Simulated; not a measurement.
**The vacancy V_Br (site 1) in BaBr2 (Pnma) at charge 0**

How does the lattice of BaBr2 (Pnma) respond to V_Br (site 1) at charge 0, and which states lie at the filling edge? The model is a cell of 72 host atoms with 1 Br taken out.

Main program and level: unnamed code; plane-wave PAW DFT, PBEsol; relaxation and single points of a defect supercell.

### Step 1. The starting structure

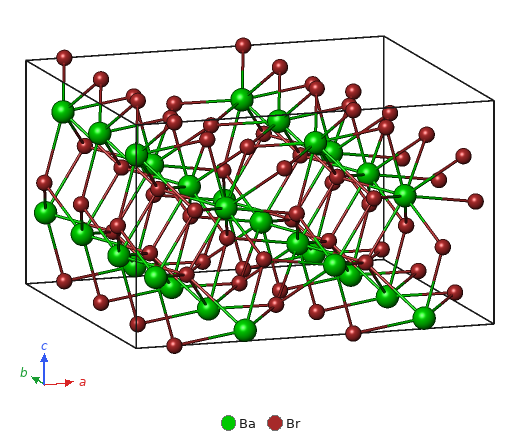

The starting structure, seen slightly off an axis (barium green, bromine red). Some periodic images of atoms are drawn too.

The cell holds 71 atoms: 24 Ba and 47 Br. Cell: a = 16.302 Å, b = 14.718 Å, c = 9.828 Å, α = 90.0°, β = 90.0°, γ = 90.0°. It derives from BaBr2 (space group Pnma). Nearest the centre at fractional (0.571, 0.417, 0.570): Ba49 at 3.18 Å, Ba40 at 3.20 Å, Ba52 at 3.20 Å, Ba15 at 3.26 Å, Br11 at 3.65 Å, Br23 at 3.65 Å, Br56 at 3.76 Å, Br44 at 3.76 Å.

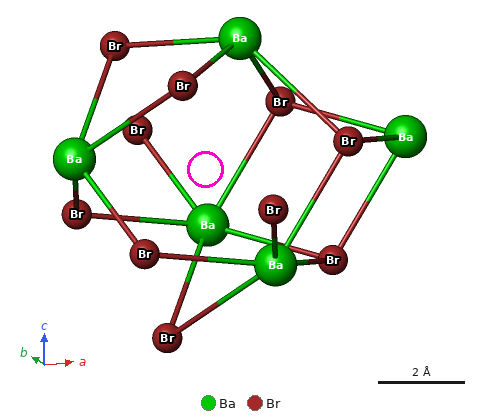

The atoms within 5 Å of the centre. A ring marks the centre wherever it is empty.

Coordinates:

```xyz
71
Lattice="16.3018 0.0000 0.0000 0.0000 14.7176 0.0000 0.0000 0.0000 9.8277" Properties=species:S:1:pos:R:3 pbc="T T T"
Ba    2.0172    1.2265    8.6719
Ba    6.1337    3.6794    1.1558
Ba    6.0927    1.2265    6.0697
Ba    2.0582    3.6794    3.7580
Br    0.2272    1.2265    1.6626
Br    7.9237    3.6794    8.1651
Br    4.3027    1.2265    3.2512
Br    3.8482    3.6794    6.5765
Br    2.9101    3.6794    0.6902
Br    5.2408    1.2265    9.1375
Br    6.9855    3.6794    4.2237
Br    1.1654    1.2265    5.6041
Ba    2.0172    6.1323    8.6719
Ba    6.1337    8.5853    1.1558
Ba    6.0927    6.1323    6.0697
Ba    2.0582    8.5853    3.7580
Br    0.2272    6.1323    1.6626
Br    7.9237    8.5853    8.1651
Br    4.3027    6.1323    3.2512
Br    3.8482    8.5853    6.5765
Br    2.9101    8.5853    0.6902
Br    5.2408    6.1323    9.1375
Br    6.9855    8.5853    4.2237
Br    1.1654    6.1323    5.6041
Ba    2.0172   11.0382    8.6719
Ba    6.1337   13.4911    1.1558
Ba    6.0927   11.0382    6.0697
Ba    2.0582   13.4911    3.7580
Br    0.2272   11.0382    1.6626
Br    7.9237   13.4911    8.1651
Br    4.3027   11.0382    3.2512
Br    3.8482   13.4911    6.5765
Br    2.9101   13.4911    0.6902
Br    5.2408   11.0382    9.1375
Br    6.9855   13.4911    4.2237
Br    1.1654   11.0382    5.6041
Ba   10.1681    1.2265    8.6719
Ba   14.2845    3.6794    1.1558
Ba   14.2435    1.2265    6.0697
Ba   10.2091    3.6794    3.7580
Br    8.3781    1.2265    1.6626
Br   16.0745    3.6794    8.1651
Br   12.4535    1.2265    3.2512
Br   11.9991    3.6794    6.5765
Br   11.0609    3.6794    0.6902
Br   13.3917    1.2265    9.1375
Br   15.1364    3.6794    4.2237
Br    9.3163    1.2265    5.6041
Ba   10.1681    6.1323    8.6719
Ba   14.2845    8.5853    1.1558
Ba   14.2435    6.1323    6.0697
Ba   10.2091    8.5853    3.7580
Br    8.3781    6.1323    1.6626
Br   16.0745    8.5853    8.1651
Br   12.4535    6.1323    3.2512
Br   11.9991    8.5853    6.5765
Br   11.0609    8.5853    0.6902
Br   13.3917    6.1323    9.1375
Br   15.1364    8.5853    4.2237
Ba   10.1681   11.0382    8.6719
Ba   14.2845   13.4911    1.1558
Ba   14.2435   11.0382    6.0697
Ba   10.2091   13.4911    3.7580
Br    8.3781   11.0382    1.6626
Br   16.0745   13.4911    8.1651
Br   12.4535   11.0382    3.2512
Br   11.9991   13.4911    6.5765
Br   11.0609   13.4911    0.6902
Br   13.3917   11.0382    9.1375
Br   15.1364   13.4911    4.2237
Br    9.3163   11.0382    5.6041
```

Known beforehand: the electronic dielectric constant, (3.83, 3.85, 3.88), and the static one, (11.30, 10.17, 11.19), from a response run on this crystal (DFPT, PBEsol) at that run's own cell.

The cell's shortest repeat is 9.8 Å.

Spin is on, and the cell's moment is fixed at 1 μB.

### Step 2. Relaxation, PBEsol

Random displacements of about 0.05 Å break the site symmetry at the start, so that the relaxation can reach a distorted minimum if there is one. Forces are taken at one point at (¼, ¼, ¼). The electron count is odd, so at least one spin is unpaired; this run locks the moment at 1 μB.

q0_M1.relax/input.yaml

```yaml
crystal:
  lattice:
    - [8.1508802, 0.0, 0.0]
    - [0.0, 4.90586537, 0.0]
    - [0.0, 0.0, 9.8277446]
  atoms:
    - { symbol: Ba, position: [0.24748418, 0.25, 0.88239027] }
    - { symbol: Ba, position: [0.75251582, 0.75, 0.11760973] }
    - { symbol: Ba, position: [0.74748418, 0.25, 0.61760973] }
    - { symbol: Ba, position: [0.25251582, 0.75, 0.38239027] }
    - { symbol: Br, position: [0.02787749, 0.25, 0.16917777] }
    - { symbol: Br, position: [0.97212251, 0.75, 0.83082223] }
    - { symbol: Br, position: [0.52787749, 0.25, 0.33082223] }
    - { symbol: Br, position: [0.47212251, 0.75, 0.66917777] }
    - { symbol: Br, position: [0.35702433, 0.75, 0.07022943] }
    - { symbol: Br, position: [0.64297567, 0.25, 0.92977057] }
    - { symbol: Br, position: [0.85702433, 0.75, 0.42977057] }
    - { symbol: Br, position: [0.14297567, 0.25, 0.57022943] }
  supercell: [2, 3, 1]
  defects: [{ vacancy: 59 }]
basis:
  ecutwfc: 420
  xc_grid: 2
hamiltonian:
  xc: pbesol
  pseudopotentials: { kind: paw, paw: { folder: soft_1 }, xc_functional: pbe }
kpoints:
  mp_grid: { grid: [1, 1, 1], shift: [0.25, 0.25, 0.25] }
magnetization:
  spin_polarized: true
  initial_magnetization: 1
  spin_locking: { lock_magnetization: hard }
scf:
  occupations: { method: fixed }
  max_iter: 60
output:
  forces: true
  charged_corrections: { epsilon: [3.83, 3.85, 3.88], static_epsilon: [11.3, 10.17, 11.19] }
relax:
  f_tol: 0.02
  max_steps: 80
  random_displacement: { amplitude: 0.05, seed: 1932 }
checkpoint:
  write: "../q0_M1.relax.run"
  compress: false
  write_wavefunctions: true
  write_every: 100000
```

On the command line:

```sh
> dft run input.yaml --threads 8 --pin off --max-ram 15073MiB --backend cpu --events-out ev --progress --plain --runs-dir out
```

Numbers of over 12 decimals in the logs are rounded to 6 here.

Output:

```text
[... repeated set-up lines and file paths are left out, and long positions are rounded to six places ...]
Engine: dft, aarch64-unknown-linux-gnu
Pseudopotentials: kind: paw
Pseudopotential: Ba, paw, valence charge 10, recommended cutoff 420 eV (normal), soft_1/Ba.paw
Pseudopotential: Br, paw, valence charge 7, recommended cutoff 420 eV (normal), soft_1/Br.paw
Functional definition: PBEsol
  exchange = pbesol_x
  correlation = pbesol_c
Crystal: 71 atoms, lattice volume = 2357.899 Å³
Basis set: ecut = 420 eV, 46151 PW (Γ), exchange–correlation on 240×200×144 points (8 copies of the dense FFT grid, shifted against one another)
Bands: 356, of which v1, the nominal top of the filled ones, is band 285 counted from 1 (284 counted from 0)
Symmetry: 1 space group operations
k-points: 1
Non-local potential: Ba, projectors of the file, l = 0: 3, l = 1: 2, l = 2: 2, l = 3: 2
Non-local potential: Br, projectors of the file, l = 0: 2, l = 1: 2, l = 2: 2
PAW form: soft (Blöchl's): semilocal exchange-correlation on the pseudo side does not see the compensation charge
PAW frozen core: Ba, regenerated for the run's functional, and the local potential with it (the file was generated under x = pbe(κ = 0.804, μ = 0.219515), c = pbe(β = 0.066725))
PAW frozen core: Br, regenerated for the run's functional, and the local potential with it (the file was generated under x = pbe(κ = 0.804, μ = 0.219515), c = pbe(β = 0.066725))
PAW one-centre angular grid: Ba, 194 points (default); XC on 64 Gauss nodes
PAW one-centre angular grid: Br, 110 points (default); XC on 64 Gauss nodes
Initial density: superposition of atomic densities (chi_scale 0.1, normalization cell, long waves kept (reshape's long-wave potential 0.25 eV rms))
Starting moments: Σ|m| = 1 μB on 71 of 71 sites
Initial wavefunctions: pseudopotential atomic-orbital guess
Functional: x = pbesol(κ = 0.804, μ = 0.123457), c = pbesol(β = 0.046)
SCF iter   1: F=—  HF=-269508.962949 eV  |F-HF|=—  |Δ(HF+E_count)|=         —  Δρ=1.77e-2 (↑1.77e-2 ↓1.75e-2)  dr2=8.10e1  dr2_m=2.21e-2  M=1.000 μB ∫|m|=1.021 μB  β_m=0.30  ethr=3.10e-3  ⟨swp⟩=6.0  Hψ=2524  notcnv=0  defer=138
preconditioner: auto → Resta (q_TF=auto, 2.153 Å⁻¹)  ε∞=3.5  [insulator: Δε(μ)=0.883 eV  Ē_g=11.117 eV  n_scr=402 (ndim 8)  ℏωp=17.5 eV  f_vac=0.000  ε∞_Penn≈3.5]
spin=Collinear: Resta preconditioning applied to the charge; magnetization (m = ρ↑ − ρ↓) channel mixes plain (no charge-response kernel on spin).
SCF iter   2: F=—  HF=-269490.731255 eV  |F-HF|=—  |Δ(HF+E_count)|=    1.82e1  Δρ=1.04e-2 (↑1.04e-2 ↓1.03e-2)  dr2=2.92e1  dr2_m=1.27e-2  M=1.000 μB ∫|m|=1.017 μB  β_m=0.51  ethr=3.10e-3  ⟨swp⟩=3.5  Hψ=1077  notcnv=0  defer=136
SCF iter   3: F=—  HF=-269479.485396 eV  |F-HF|=—  |Δ(HF+E_count)|=    1.12e1  Δρ=2.78e-3 (↑2.74e-3 ↓2.78e-3)  dr2=1.78e0  dr2_m=1.01e-3  M=1.000 μB ∫|m|=1.070 μB  β_m=0.75  ethr=3.10e-3  ⟨swp⟩=4.0  Hψ=1143  notcnv=0  defer=137
SCF iter   4: F=—  HF=-269479.019246 eV  |F-HF|=—  |Δ(HF+E_count)|=   4.66e-1  Δρ=1.07e-3 (↑9.92e-4 ↓1.07e-3)  dr2=1.96e-1  dr2_m=1.08e-4  M=1.000 μB ∫|m|=1.034 μB  β_m=0.81  ethr=3.13e-4  ⟨swp⟩=5.5  Hψ=1543  notcnv=0  defer=139
SCF iter   5: F=—  HF=-269478.992490 eV  |F-HF|=—  |Δ(HF+E_count)|=   2.68e-2  Δρ=2.74e-4 (↑2.47e-4 ↓2.74e-4)  dr2=1.45e-2  dr2_m=9.87e-6  M=1.000 μB ∫|m|=1.029 μB  β_m=0.90  ethr=3.44e-5  ⟨swp⟩=5.5  Hψ=884  notcnv=0  defer=139
SCF iter   6: F=—  HF=-269478.992386 eV  |F-HF|=—  |Δ(HF+E_count)|=   1.04e-4  Δρ=5.82e-5 (↑5.67e-5 ↓5.82e-5)  dr2=6.47e-4  dr2_m=8.02e-7  M=1.000 μB ∫|m|=1.027 μB  β_m=0.95  ethr=2.55e-6  ⟨swp⟩=3.0  Hψ=1051  notcnv=0  defer=139
SCF iter   7: F=—  HF=-269478.991916 eV  |F-HF|=—  |Δ(HF+E_count)|=   4.71e-4  Δρ=1.09e-5 (↑1.05e-5 ↓1.09e-5)  dr2=2.05e-5  dr2_m=4.06e-8  M=1.000 μB ∫|m|=1.028 μB  β_m=0.98  ethr=1.14e-7  ⟨swp⟩=3.0  Hψ=1232  notcnv=0  defer=139
SCF iter   8: F=-269478.991930 eV  HF=-269478.991930 eV  |F-HF|=4.45e-8  |Δ(HF+E_count)|=   1.43e-5  Δρ=2.88e-6 (↑2.88e-6 ↓2.80e-6)  dr2=1.19e-6  dr2_m=1.26e-9  M=1.000 μB ∫|m|=1.028 μB  ethr=1.76e-9  ⟨swp⟩=3.5  Hψ=1859  notcnv=0
SCF 1 converged in 8 iterations: F = -269478.991930 eV  dr2 = 1.19e-6
  greatest PAW one-centre occupation: 0.955 electrons in one spin orbital (limit 2), on the Ba atom at site 48 (counted from 0), in its partial waves of l = 0
relax step   1: F+E_penalty+E_count = -269478.99192998 eV  Δ(F+E_penalty+E_count) = +0.000e0 eV  max|allowed force component| = 3.461e-1 eV/Å  Δτ_max = 0.0000 Å  (8 SCF iters, dr2 threshold 1.00e-5 eV, accepted)
[... the SCF cycles and remarks between the steps are left out from here to the last step ...]
relax step   2: F+E_penalty+E_count = -269479.27134573 eV  Δ(F+E_penalty+E_count) = -2.794e-1 eV  max|allowed force component| = 1.090e-1 eV/Å  Δτ_max = 0.1350 Å  (6 SCF iters, dr2 threshold 7.49e-6 eV, accepted)
relax step   3: F+E_penalty+E_count = -269479.31866263 eV  Δ(F+E_penalty+E_count) = -4.732e-2 eV  max|allowed force component| = 4.711e-2 eV/Å  Δτ_max = 0.1070 Å  (6 SCF iters, dr2 threshold 7.42e-7 eV, accepted)
SCF iter   1: F=—  HF=-269479.329297 eV  |F-HF|=—  |Δ(HF+E_count)|=         —  Δρ=2.70e-4 (↑2.70e-4 ↓2.70e-4)  dr2=1.84e-2  dr2_m=2.78e-5  M=1.000 μB ∫|m|=1.032 μB  β_m=0.30  ethr=1.83e-5  ⟨swp⟩=7.0  Hψ=1680  notcnv=0  defer=139
SCF iter   2: F=—  HF=-269479.325942 eV  |F-HF|=—  |Δ(HF+E_count)|=   3.35e-3  Δρ=1.79e-4 (↑1.79e-4 ↓1.79e-4)  dr2=7.60e-3  dr2_m=1.26e-5  M=1.000 μB ∫|m|=1.030 μB  β_m=0.57  ethr=3.23e-6  ⟨swp⟩=1.5  Hψ=762  notcnv=0  defer=139
SCF iter   3: F=—  HF=-269479.323731 eV  |F-HF|=—  |Δ(HF+E_count)|=   2.21e-3  Δρ=3.39e-5 (↑3.37e-5 ↓3.39e-5)  dr2=1.31e-4  dr2_m=1.87e-7  M=1.000 μB ∫|m|=1.029 μB  β_m=0.77  ethr=1.34e-6  ⟨swp⟩=2.5  Hψ=1016  notcnv=0  defer=139
SCF iter   4: F=—  HF=-269479.323718 eV  |F-HF|=—  |Δ(HF+E_count)|=   1.27e-5  Δρ=5.61e-6 (↑5.56e-6 ↓5.61e-6)  dr2=3.91e-6  dr2_m=1.63e-8  M=1.000 μB ∫|m|=1.029 μB  β_m=0.84  ethr=2.31e-8  ⟨swp⟩=3.0  Hψ=1111  notcnv=0  defer=139
SCF iter   5: F=—  HF=-269479.322992 eV  |F-HF|=—  |Δ(HF+E_count)|=   7.26e-4  Δρ=1.44e-6 (↑1.44e-6 ↓1.40e-6)  dr2=2.88e-7  dr2_m=1.18e-9  M=1.000 μB ∫|m|=1.029 μB  β_m=0.88  ethr=6.87e-10  ⟨swp⟩=2.0  Hψ=1050  notcnv=0  defer=128
SCF iter   6: F=-269479.322993 eV  HF=-269479.322993 eV  |F-HF|=1.22e-8  |Δ(HF+E_count)|=   1.77e-7  Δρ=4.11e-7 (↑4.11e-7 ↓3.98e-7)  dr2=2.25e-8  dr2_m=1.02e-10  M=1.000 μB ∫|m|=1.029 μB  ethr=1.76e-11  ⟨swp⟩=4.5  Hψ=2031  notcnv=0
SCF 4 converged in 6 iterations: F = -269479.322993 eV  dr2 = 2.25e-8
relax step   4: F+E_penalty+E_count = -269479.32299262 eV  Δ(F+E_penalty+E_count) = -4.330e-3 eV  max|allowed force component| = 1.220e-2 eV/Å  Δτ_max = 0.0255 Å  (6 SCF iters, accepted)
NSCF: frozen V_eff on 1 k-points
the band table was solved once a step of the walk had ended and its energy, with any forces and stress, was formed, with the checks that follow a solve (3406 applications of the Hamiltonian). They found nothing against the state; [...]
SCF converged after 6 iterations
Stability checked in part: among states of this total moment the steps that led to this state did not find it unstable. No probe was made; neither looks for a lower state of another moment (fixed_total_moment; see scf.lower_state_search)
Magnetization: 1.0000 μB (285.0000 up, 284.0000 down)
Absolute magnetization: 1.0325 μB (∫|ρ↑−ρ↓|, with the PAW one-centre terms)
Spin contamination: 0.0011 ħ² per cell (⟨S²⟩ above its minimum at these occupations)
Per-site moments (μB) at R_I (Å): [(0.000162202, 1.314495), (0.00177666, 1.315269), (0.00087241, 1.315097), [... 68 left out ...]
Free energy (F): -269479.322993 eV
Harris-Foulkes:  -269479.322993 eV  (|F-HF|=1.22e-8)
Internal energy: -269479.322993 eV  (E = F + TS)
E sigma→0 (E₀):  -269479.322993 eV
Fermi energy:    7.833208 (↑ 7.833208, ↓ 4.271335) eV
--- Per-component energies (eV) ---
  E_band       = -1889.113302
  E_kinetic    = 10035.848925
  E_local      = -15965.936387  (includes V_loc(G=0)·N_el)
  E_nonlocal   = 4701.512184
  E_hartree    = 4428.566256
  E_xc         = -13906.607901
  E_vxc        = -8238.383904  (∫ρ·V_xc dr)
  E_paw        = -229284.386556  (= ΣΔE_a)
  E_vpaw       = -1279.286176  (= ΣTr[D̂ρ^β])
  E_aug_tail   = -0.000115  (compensation charges beyond the density's cutoff)
  E_ewald      = -29496.290631
  E_core_change = 7.971233  (= ΣΔE_core)
  E_smearing   = -0.000000  (= −TS)
  E_closure    = -0.000000  (closes the sum)
  Σ components = -269479.322993   (vs F -269479.322993, Δ=0.00e0)
--- Forces (eV/Å), atoms counted from 1 ---
  atom   1  Ba    -0.00382607    -0.00243867     0.00004033
  atom   2  Ba     0.00478381     0.00167963    -0.00470833
  [... 3 atoms left out ...]
  atom   6  Br     0.00126011    -0.00073561     0.00055928
  [... 4 atoms left out ...]
  atom  11  Br    -0.00085213     0.00323863     0.00033992
  [... 3 atoms left out ...]
  atom  15  Ba    -0.00970423     0.00152903    -0.00275827
  [... 2 atoms left out ...]
  atom  18  Br     0.00137468    -0.00032913     0.00089631
  [... 4 atoms left out ...]
  atom  23  Br    -0.00046650    -0.00433027    -0.00100298
  [... 16 atoms left out ...]
  atom  40  Ba     0.00779413    -0.01044045     0.00629706
  [... 3 atoms left out ...]
  atom  44  Br    -0.00222579     0.00627605    -0.00224019
  [... 4 atoms left out ...]
  atom  49  Ba     0.00310489     0.00045980    -0.00428760
  [... 2 atoms left out ...]
  atom  52  Ba     0.00849881     0.01220081     0.00656159
  [... 3 atoms left out ...]
  atom  56  Br    -0.00259813    -0.00725515    -0.00331138
  [... 15 atoms left out ...]
  max |Σ_I F_I| component: 5.91e-5 eV/Å
--- Band table (eV) ---
  k-point 0 ↑: bands = ["-21.4099", "-21.4065", "-21.3928", "-21.3888", [... 348 left out ...] "10.5693", "10.5870", "10.6071", "10.6354"]
  k-point 0 ↓: bands = ["-21.4094", "-21.4060", "-21.3926", "-21.3884", [... 348 left out ...] "10.5863", "10.6005", "10.6233", "10.6475"]
--- Relaxed structure (4 steps of the walk, 4 accepted, 0 SCFs on fresh bases) ---
  F+E_penalty+E_count = -269479.32299262 eV   max|allowed force component| = 1.220e-2 eV/Å
  atoms:
    - { symbol: Ba, position: [0.125028, 0.083544, 0.881708] }
    - { symbol: Ba, position: [0.376804, 0.251026, 0.121214] }
    [... 3 atoms left out ...]
    - { symbol: Br, position: [0.486103, 0.254952, 0.825233] }
    [... 4 atoms left out ...]
    - { symbol: Br, position: [0.431115, 0.254643, 0.434308] }
    [... 3 atoms left out ...]
    - { symbol: Ba, position: [0.377281, 0.416756, 0.626473] }
    [... 2 atoms left out ...]
    - { symbol: Br, position: [0.486103, 0.578726, 0.825545] }
    [... 4 atoms left out ...]
    - { symbol: Br, position: [0.431083, 0.579012, 0.434573] }
    [... 16 atoms left out ...]
    - { symbol: Ba, position: [0.624771, 0.257708, 0.384767] }
    [... 3 atoms left out ...]
    - { symbol: Br, position: [0.731690, 0.257881, 0.670010] }
    [... 4 atoms left out ...]
    - { symbol: Ba, position: [0.626022, 0.416811, 0.866997] }
    [... 2 atoms left out ...]
    - { symbol: Ba, position: [0.624654, 0.575767, 0.384813] }
    [... 3 atoms left out ...]
    - { symbol: Br, position: [0.731878, 0.575657, 0.669917] }
    [... 15 atoms left out ...]
```

Run time: 6 min. Hardware: 8 threads of Arm Neoverse N1, shared host; peak memory 7.9 GiB; 43 min of CPU time.

Step by step:

| step | energy less that of the first step (eV) | largest force component (eV/Å) |
| --- | --- | --- |
| 1 | 0.0000 | 0.3461 |
| 2 | -0.2794 | 0.1090 |
| 3 | -0.3267 | 0.0471 |
| 4 | -0.3311 | 0.0122 |

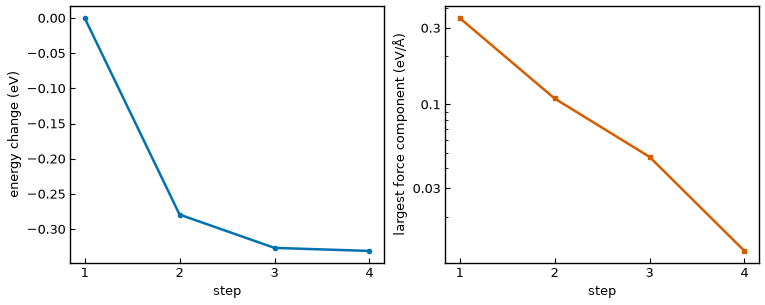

Energy and largest force along the relaxation.

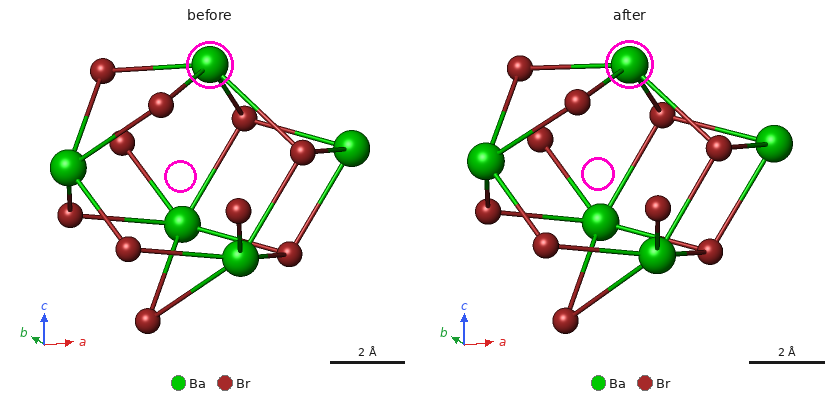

Before and after: the atoms that start within 5 Å of the centre. Ba49, which moves most, is ringed if it is among them. A ring with no atom in it marks the empty centre.

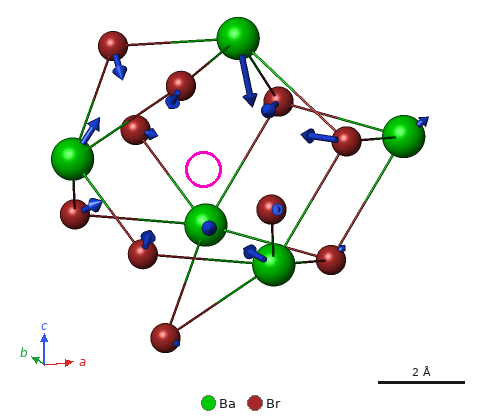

Displacements in the relaxation from the typed sites near the centre, exaggerated, the mean shift taken out; the longest in the cell stands for 0.16 Å. A ring marks the centre wherever it is empty.

The atoms that moved most (Å, from the sites as typed, ahead of the random displacement, the mean shift of all atoms taken out):

| atom | dx | dy | dz | length |
| --- | --- | --- | --- | --- |
| Ba49 | 0.034 | 0.000 | -0.160 | 0.164 |
| Br44 | -0.074 | 0.114 | -0.001 | 0.136 |
| Br56 | -0.071 | -0.115 | -0.001 | 0.135 |
| Ba52 | -0.029 | -0.113 | 0.015 | 0.118 |
| Ba40 | -0.027 | 0.112 | 0.015 | 0.116 |
| Ba15 | 0.055 | 0.000 | 0.078 | 0.096 |
| Br6 | -0.002 | 0.071 | -0.064 | 0.095 |
| Br18 | -0.002 | -0.070 | -0.061 | 0.092 |

The largest force component ends at 0.0122 eV/Å, within the tolerance of 0.02 eV/Å. The energy fell by 0.33 eV, counted from the randomly displaced start.

Neighbours of the ideal centre at the end:

| atom | distance (Å) |
| --- | --- |
| Ba49 | 3.049 |
| Ba40 | 3.090 |
| Ba52 | 3.091 |
| Ba15 | 3.214 |
| Br11 | 3.565 |
| Br23 | 3.567 |
| Br44 | 3.639 |
| Br56 | 3.643 |

(Part 1 of 2 ends here.)

[Logs are printed without paths, hosts, clocks, repeated set-up lines and the standing remarks that a program may print on its own settings, such as how far it seeks lower states.]

[Hosts, paths, dates, database ids (printed as entryN), source tags and the programs' standing remarks are cut or masked in the printed files.]

[A defect's name tells the site on which it was built; relaxed atoms can leave that site.]

[For some hosts the program warned that the k-mesh of the response run may be too coarse for force constants and the static dielectric constant; such warnings are not shown here.]
